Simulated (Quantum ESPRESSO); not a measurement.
# Valence spectra of square GeS₂ monolayer from ultraviolet to X-rays

Square GeS₂ monolayer, with a = 3.394 Å in the plane. Computed with LDA in Quantum ESPRESSO (a plane-wave cutoff of 544 eV and 8 × 8 × 1 k-points). Each shell's density of states is weighted with its atomic cross section and its angular factor (linearly polarised light, analyser at 0°) and broadened (Gaussian of 0.6 eV, Lorentzian of 0.1 eV growing by 0.08 eV per eV of depth). Atoms further below the surface count less.

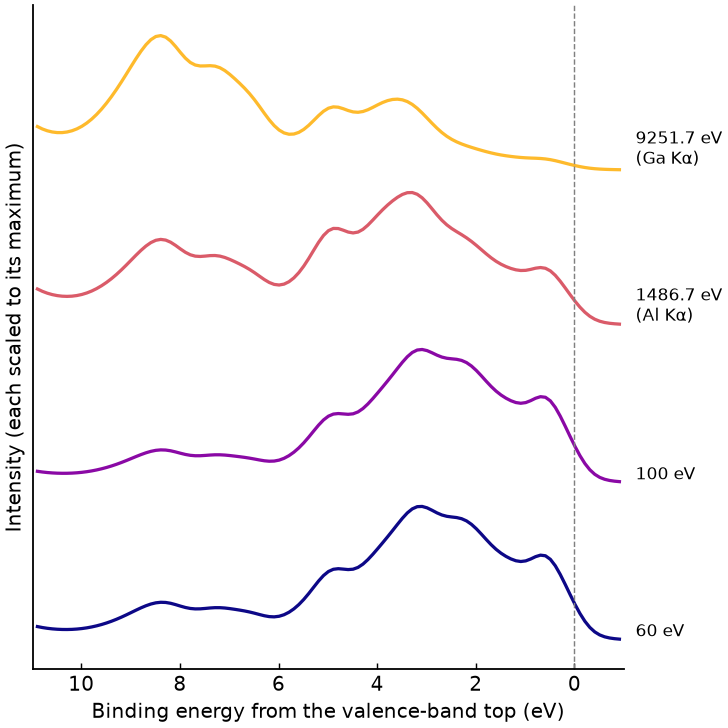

Shares of the plotted intensity:

| photon energy | S 3p (%) | Ge 4s (%) | S 3s (%) | Ge 4p (%) |
| --- | --- | --- | --- | --- |
| 60 eV | 81 | 4 | 14 | 1 |
| 100 eV | 84 | 3 | 10 | 1 |
| 1486.7 eV (Al Kα) | 43 | 14 | 26 | 14 |
| 9251.7 eV (Ga Kα) | 8 | 43 | 39 | 9 |

The strongest peak in the plot lies at 3.1 eV for 60 eV photons and at 8.4 eV for 9251.7 eV photons. Ge 4s gives 4 % of the plotted intensity at 60 eV and 43 % at 9251.7 eV. Other strong lines lie outside the plot: S 3s at 12.8 eV and Ge 3d at 25.2 eV (with 60, 100 and 1486.7 eV photons). Measured levels of such inner shells lie deeper.

Measured spectra hold satellites and a background too, and their peaks are shifted by self-energy effects.

Measured cost of this study's runs, whether or not they are used above (LDA, GeS2, 3 atoms, k-mesh 8×8×1, cutoff 544.2 eV), all on 4 MPI ranks of Intel Xeon Platinum 8375C at 2.90GHz (Ice Lake), shared host:

| program | run | wall time |
| --- | --- | --- |
| Quantum ESPRESSO's pw.x | SCF | 14 s |
| Quantum ESPRESSO's projwfc.x | projections | 1.4 s |

Each time is that of one step. Some steps read the files of earlier runs, which need not all be listed here.

[This study's Quantum ESPRESSO runs used version 7.5.]
